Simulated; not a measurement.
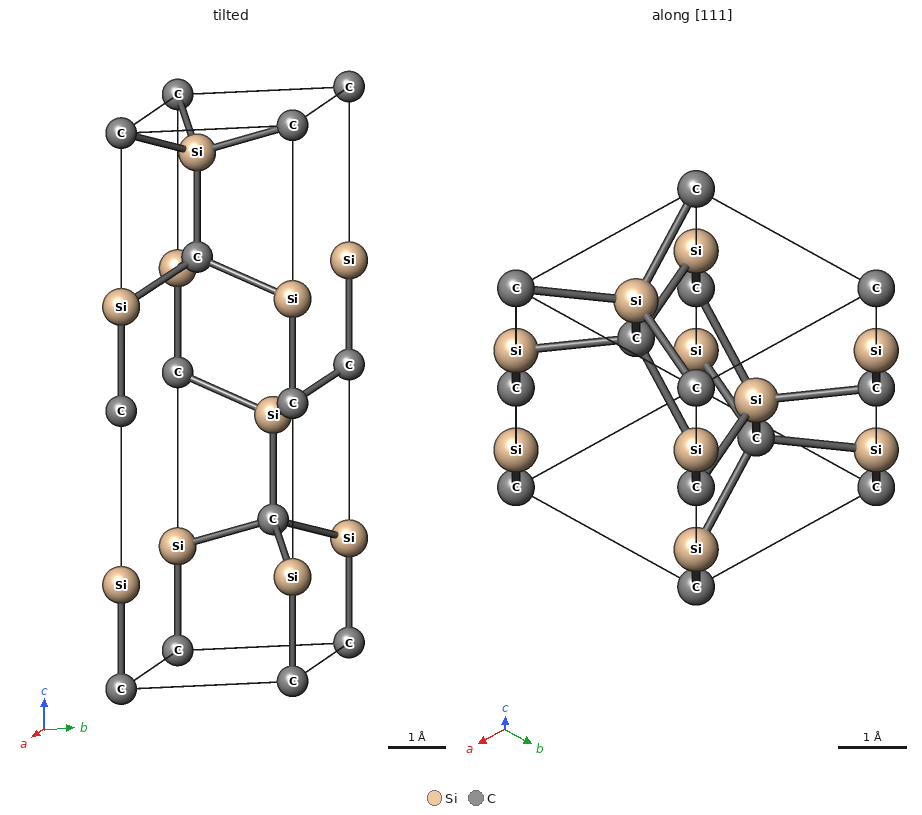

A ball-and-stick rendering, viewed slightly off an axis and along [111]. The conventional unit cell is outlined; an atom on or near a face, edge or corner is repeated at each equivalent position.

- The material is SiC.
- Space group P6_3mc (No. 186), lattice primitive hexagonal.
- With Z = 4, the cell contains 4 Si, 4 C.
- Si sits among four C in a tetrahedral arrangement at about 1.9 Å. The C atoms are each bonded to four Si in a tetrahedral arrangement at about 1.9 Å.
- The bonds build a three-dimensional framework.

Starting structure: a structure listed in the Materials Project. Earlier steps of the study may have refined or changed the cell and positions. A calculation with the program used it as input.

Cost: the PBE phonon run behind this took 7 min of wall time on 4 threads of AMD EPYC (Zen 3), with a peak memory of 1.7 GiB. The host was shared, and the program was a development build.
